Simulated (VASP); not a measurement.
## Lattice of Li2S across functionals and dispersion corrections

Aim: relax Li2S at several levels and hold each cell against experiment. The levels: PBE, LDA, r2SCAN and PBE + D3(BJ). LASPH is on for some levels and off for others; the table marks which. The start is a cell from a database of measured crystal structures.

Calculated with VASP 6.6.1; PBE; plane waves and PAW (Li_sv, S), in the first sound run; inputs show where later runs differ.

## Step 1: Starting point

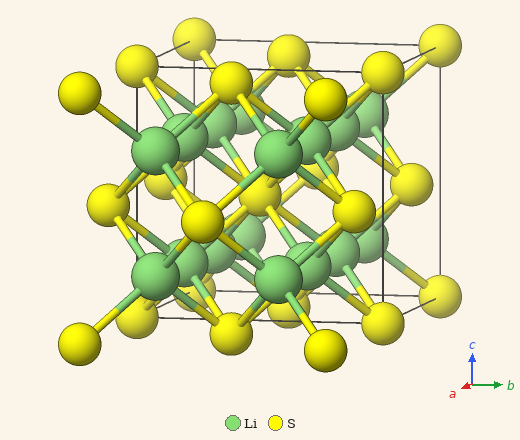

The cell as given, slightly off an axis (lithium green, sulfur yellow). 2×1×1 cells are drawn. This picture shows the conventional cell, with its axes. Some periodic images of atoms are drawn too.

As a file:

```
Li S
1.0
     0.00000    2.86150    2.86150
     2.86150    0.00000    2.86150
     2.86150    2.86150    0.00000
Li S
2 1
Direct
  0.25000 0.25000 0.25000
  0.75000 0.75000 0.75000
  0.00000 0.00000 0.00000
```

## Step 2: Relaxation with PBE

Properties are meant for the cell that this level of theory prefers, so cell and atoms are relaxed first (ISIF = 3) until forces and stress are small; EDIFFG sets the threshold. PBE, the usual starting point, adds the gradient of the density.

INCAR

```
SYSTEM = Li2S
PREC = Accurate
ENCUT = 700
EDIFF = 1E-06
NELM = 100
ISMEAR = -1
SIGMA = 0.05
LREAL = .FALSE.
ALGO = Normal
GGA = PE
NBANDS = 12
LORBIT = 11
LWAVE = .FALSE.
LCHARG = .FALSE.
KPAR = 2
IBRION = 2
NSW = 60
ISIF = 3
EDIFFG = -0.01
```

POSCAR

```
Li2S
1.0
    0.0000000000      2.8615000000      2.8615000000
    2.8615000000      0.0000000000      2.8615000000
    2.8615000000      2.8615000000      0.0000000000
Li S
2 1
Direct
    0.2500000000      0.2500000000      0.2500000000
    0.7500000000      0.7500000000      0.7500000000
    0.0000000000      0.0000000000      0.0000000000
```

KPOINTS

```
Automatic mesh
0
Gamma
6 6 6
0 0 0
```

The projector-augmented-wave data sets are Li_sv and S (PBE family, release 64).

The run is started by

```
mpirun -np 2 vasp_std
```

Output:

```text
[banner, memory and clock lines left out]
running    2 mpi-ranks, on    1 nodes
 distrk:  each k-point on    1 cores,    2 groups
 distr:  one band on    1 cores,    1 groups

 POSCAR found type information on POSCAR LiS
 POSCAR found :  2 types and       3 ions
 LDA part: xc-table for (Slater+PW92), standard interpolation
 POSCAR, INCAR and KPOINTS ok, starting setup
 FFT: planning ... GRIDC
 FFT: planning ... GRID_SOFT
 FFT: planning ... GRID
 WAVECAR not read
 entering main loop
       N       E                     dE             d eps       ncg     rms          rms(c)
DAV:   1     0.524195928325E+02    0.52420E+02   -0.64227E+03   384   0.119E+03
DAV:   2    -0.554575397180E+01   -0.57965E+02   -0.55340E+02   496   0.231E+02
DAV:   3    -0.120557675350E+02   -0.65100E+01   -0.64745E+01   692   0.536E+01
DAV:   4    -0.122933417117E+02   -0.23757E+00   -0.23746E+00   548   0.119E+01
DAV:   5    -0.122994883260E+02   -0.61466E-02   -0.61462E-02   564   0.162E+00    0.384E+00
DAV:   6    -0.119985389472E+02    0.30095E+00   -0.53953E-01   460   0.310E+00    0.287E+00
DAV:   7    -0.119832367435E+02    0.15302E-01   -0.14351E-01   512   0.181E+00    0.177E+00
DAV:   8    -0.119949088133E+02   -0.11672E-01   -0.33350E-02   528   0.107E+00    0.731E-01
DAV:   9    -0.119943433274E+02    0.56549E-03   -0.10779E-03   500   0.209E-01    0.444E-01
DAV:  10    -0.119946001333E+02   -0.25681E-03   -0.18315E-03   424   0.225E-01    0.281E-01
DAV:  11    -0.119945611125E+02    0.39021E-04   -0.13010E-04   552   0.796E-02    0.993E-02
DAV:  12    -0.119945624421E+02   -0.13296E-05   -0.33960E-06   500   0.153E-02    0.728E-02
DAV:  13    -0.119945632346E+02   -0.79245E-06   -0.13614E-05   488   0.195E-02    0.285E-03
DAV:  14    -0.119945632686E+02   -0.34041E-07   -0.61494E-07   308   0.744E-03
   1 F= -.11994563E+02 E0= -.11994563E+02  d E =-.119946E+02
 curvature:   0.00 expect dE= 0.000E+00 dE for cont linesearch  0.000E+00
 trial: gam= 0.00000 g(F)=  0.203E-48 g(S)=  0.112E-02 ort = 0.000E+00 (trialstep = 0.100E+01)
 search vector abs. value=  0.112E-02
 bond charge predicted
       N       E                     dE             d eps       ncg     rms          rms(c)
DAV:   1    -0.119972134815E+02   -0.26502E-02   -0.32591E-02   392   0.121E+00    0.329E-01
DAV:   2    -0.119956437770E+02    0.15697E-02   -0.52795E-03   532   0.482E-01    0.151E-01
DAV:   3    -0.119953841945E+02    0.25958E-03   -0.78465E-04   432   0.154E-01    0.835E-02
DAV:   4    -0.119953661210E+02    0.18074E-04   -0.44281E-05   624   0.437E-02    0.424E-02
DAV:   5    -0.119953639714E+02    0.21496E-05   -0.12953E-05   740   0.220E-02    0.161E-02
DAV:   6    -0.119953634301E+02    0.54131E-06   -0.54994E-07   316   0.780E-03
   2 F= -.11995363E+02 E0= -.11995363E+02  d E =-.800161E-03
 trial-energy change:   -0.000800  1 .order   -0.000788   -0.001118   -0.000458
 step:   1.5909(harm=  1.6953)  dis= 0.00000  next Energy=   -11.995501 (dE=-0.938E-03)
 bond charge predicted
       N       E                     dE             d eps       ncg     rms          rms(c)
DAV:   1    -0.119961865601E+02   -0.82259E-03   -0.11500E-02   388   0.717E-01    0.197E-01
DAV:   2    -0.119956347555E+02    0.55180E-03   -0.18644E-03   532   0.287E-01    0.906E-02
DAV:   3    -0.119955429677E+02    0.91788E-04   -0.27680E-04   432   0.913E-02    0.489E-02
DAV:   4    -0.119955377246E+02    0.52431E-05   -0.15715E-05   612   0.260E-02    0.248E-02
DAV:   5    -0.119955376047E+02    0.11991E-06   -0.42324E-06   688   0.130E-02
   3 F= -.11995538E+02 E0= -.11995538E+02  d E =-.974336E-03
 curvature:  -0.83 expect dE=-0.506E-05 dE for cont linesearch -0.506E-05
 trial: gam=-0.06845 g(F)=  0.820E-50 g(S)=  0.610E-05 ort = 0.826E-04 (trialstep = 0.112E+01)
 search vector abs. value=  0.334E-07
 reached required accuracy - stopping structural energy minimisation
```

Elapsed: 23 s, on 2 MPI ranks of Intel Xeon Platinum 8488C (Sapphire Rapids), shared host; peak memory 0.39 GiB; 44 s of CPU time.

Lines that name or quote the potential files are left out of all logs, and their timing lines are given in words.

From OUTCAR (step 2):

```text
ion  position               nearest neighbor table
   1  0.250  0.250  0.250-   3 2.48   3 2.48   3 2.48   3 2.48
   2  0.750  0.750  0.750-   3 2.48   3 2.48   3 2.48   3 2.48
   3  0.000  0.000  0.000-   2 2.48   2 2.48   2 2.48   1 2.48   2 2.48   1 2.48   1 2.48   1 2.48

  LATTYP: Found a face centered cubic cell.
 ALAT       =     5.7230000000

 Subroutine GETGRP returns: Found 48 space group operations
 (whereof 48 operations were pure point group operations)

The static configuration has the point symmetry O_h .

 Found     16 irreducible k-points:

   k-points           NKPTS =     16   k-points in BZ     NKDIM =     16   number of bands    NBANDS=     12

   dimension x,y,z NGX =    36 NGY =   36 NGZ =   36
   dimension x,y,z NGXF=    72 NGYF=   72 NGZF=   72

   ENCUT  =  700.0 eV  51.45 Ry    7.17 a.u.   8.73  8.73  8.73*2*pi/ulx,y,z

   NELECT =      12.0000    total number of electrons

 k-points in reciprocal lattice and weights: Automatic mesh
   0.00000000  0.00000000  0.00000000       0.005
   0.16666667  0.00000000  0.00000000       0.037
   0.33333333  0.00000000  0.00000000       0.037
   0.50000000  0.00000000  0.00000000       0.019
   0.16666667  0.16666667  0.00000000       0.028
   0.33333333  0.16666667  0.00000000       0.111
   0.50000000  0.16666667  0.00000000       0.111
  -0.33333333  0.16666667  0.00000000       0.111
  -0.16666667  0.16666667  0.00000000       0.056
[...]
-0.33333333  0.33333333  0.16666667       0.111
  -0.33333333  0.50000000  0.16666667       0.056

 average (electrostatic) potential at core
       1 -61.7884       2 -61.7884       3 -87.8315

 E-fermi :   2.5254

 k-point     1 :       0.0000    0.0000    0.0000
  band No.  band energies     occupation
    ...
      2     -42.6795      2.00000
      3      -9.5664      2.00000
      4       1.4544      2.00000
      5       1.4544      2.00000
      6       1.4544      2.00000
      7       5.7170      0.00000
      8       7.6837      0.00000
      9       7.6837      0.00000
     10       7.6837      0.00000
     11      12.6303      0.00000
    ...

 k-point     2 :       0.1667    0.0000    0.0000
  band No.  band energies     occupation
    ...
      2     -42.6823      2.00000
      3      -9.4685      2.00000
      4       0.5044      2.00000
      5       1.3083      2.00000
      6       1.3083      2.00000
      7       6.3807      0.00000
      8       8.0564      0.00000
      9       8.0564      0.00000
     10       8.2835      0.00000
     11      11.4003      0.00000
    ...

 k-point     3 :       0.3333    0.0000    0.0000
  band No.  band energies     occupation
    ...
      2     -42.6896      2.00000
      3      -9.2536      2.00000
      4      -0.8535      2.00000
      5       1.0579      2.00000
      6       1.0579      2.00000
      7       7.1909      0.00000
      8       8.2076      0.00000
      9       8.2076      0.00000
     10       9.3975      0.00000
     11      11.8761      0.00000
    ...

  Total       -0.0112493     -0.0112493     -0.0112493      0.0000000      0.0000000      0.0000000
  in kB       -0.3891423     -0.3891423     -0.3891423      0.0000000      0.0000000      0.0000000
  external PRESSURE =      -0.3891423 kB  Pullay stress =       0.0000000 kB

  energy-cutoff  :      700.00
  volume of cell :       46.32
      direct lattice vectors                 reciprocal lattice vectors
    -0.000000000  2.850357878  2.850357878    -0.175416569  0.175416569  0.175416569
     2.850357878 -0.000000000  2.850357878     0.175416569 -0.175416569  0.175416569
     2.850357878  2.850357878 -0.000000000     0.175416569  0.175416569 -0.175416569

 POSITION                                       TOTAL-FORCE (eV/Angst)
 -----------------------------------------------------------------------------------
      1.42518      1.42518      1.42518        -0.000000     -0.000000     -0.000000
      4.27554      4.27554      4.27554         0.000000      0.000000      0.000000
      0.00000      0.00000      0.00000         0.000000     -0.000000      0.000000
 -----------------------------------------------------------------------------------
    total drift:                                0.000000      0.000000      0.000000

  FREE ENERGIE OF THE ION-ELECTRON SYSTEM (eV)
  ---------------------------------------------------
  free  energy   TOTEN  =       -11.9955376047 eV

  energy  without entropy=      -11.9955376047  energy(sigma->0) =      -11.99553760

 reached required accuracy - stopping structural energy minimisation

 total charge
# of ion       s       p       d       tot
------------------------------------------
    1        2.022   0.057   0.000   2.078
    2        2.022   0.057   0.000   2.078
    3        1.302   2.491   0.000   3.793
--------------------------------------------------
tot          5.345   2.605   0.000   7.949

[... 3 further parts left out ...]
```

CONTCAR:

```
Li2S
   1.00000000000000
    -0.0000000000000000    2.8503578780241368    2.8503578780241368
     2.8503578780241368   -0.0000000000000000    2.8503578780241368
     2.8503578780241368    2.8503578780241368   -0.0000000000000000
  Li              S
     2     1
Direct
     0.2500000000000000    0.2500000000000000    0.2500000000000000
     0.7500000000000000    0.7500000000000000    0.7500000000000000
     0.0000000000000000    0.0000000000000000    0.0000000000000000
```

The gap is read on the k-mesh alone, so it is an upper bound where the band edges lie off the mesh. The run keeps the 48 symmetry operations of its start, so it cannot find a distortion of lower symmetry.

Relaxation path:

```csv
step,energy less that of the first step (eV),largest force (eV/Å),pressure (GPa),volume (Å³)
1,0.0000,0.0000,-0.52,46.86
2,-0.0008,0.0000,-0.21,46.52
3,-0.0010,0.0000,-0.04,46.32
```

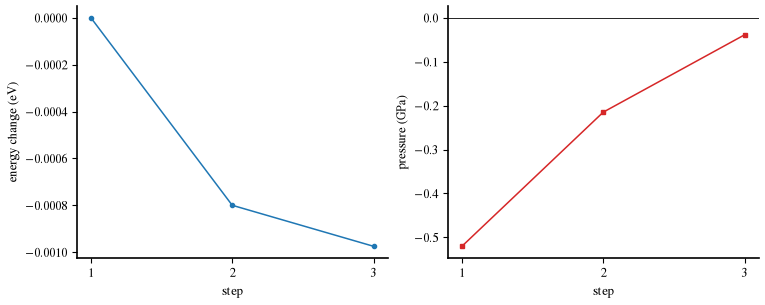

Energy and pressure along the relaxation.

```
conventional cell, symmetrised  before  after  change
                         a (Å)   5.723  5.701  -0.4 %
                         b (Å)   5.723  5.701  -0.4 %
                         c (Å)   5.723  5.701  -0.4 %
              volume (Å³/atom)   15.62  15.44  -1.2 %
```

Final coordinates:

```
Li S
1.0
     0.00000    2.85036    2.85036
     2.85036    0.00000    2.85036
     2.85036    2.85036    0.00000
Li S
2 1
Direct
  0.25000 0.25000 0.25000
  0.75000 0.75000 0.75000
  0.00000 0.00000 0.00000
```

Numbers from this step:

```
electrons                       : 12
bands                           : 12
irreducible k-points            : 16
symmetry operations             : 48
free energy (TOTEN)             : -12.00 eV
Fermi energy                    : 2.525 eV
pressure                        : -0.03891 GPa
metallic                        : no
valence top at k                : 0, 0, 0
conduction bottom at k          : 0.5, 0.5, 0
least direct gap at k           : 0, 0, 0
SCF cycles over all ionic steps : 25
gap on the k-mesh               : 3.391 eV
least direct gap on the k-mesh  : 4.263 eV
```

It ends with forces that vanish by symmetry and a pressure of -0.04 GPa. The volume lies -1.2 % from that of the database's start, which holds the thermal and zero-point expansion of its experiment. The conventional cell has a = 5.701 Å. Against its usual tendency, PBE gives a cell smaller than the listed one.

[end of part 1 of 2]

[Lines on the potential files, build, host, timing and source positions are cut from VASP's logs without a mark.]

[Logs are printed without paths, hosts, clocks, repeated set-up lines and the standing remarks that a program may print on its own settings, such as how far it seeks lower states.]

[Hosts, paths, dates, database ids (printed as entryN), source tags and the programs' standing remarks are cut or masked in the printed files.]

[A measured line is paired with the nearest computed mode of its activity, which favours agreement.]

[In band tables of VASP the shares of atoms and orbitals are scaled to a sum of 1 inside the atoms' spheres.]
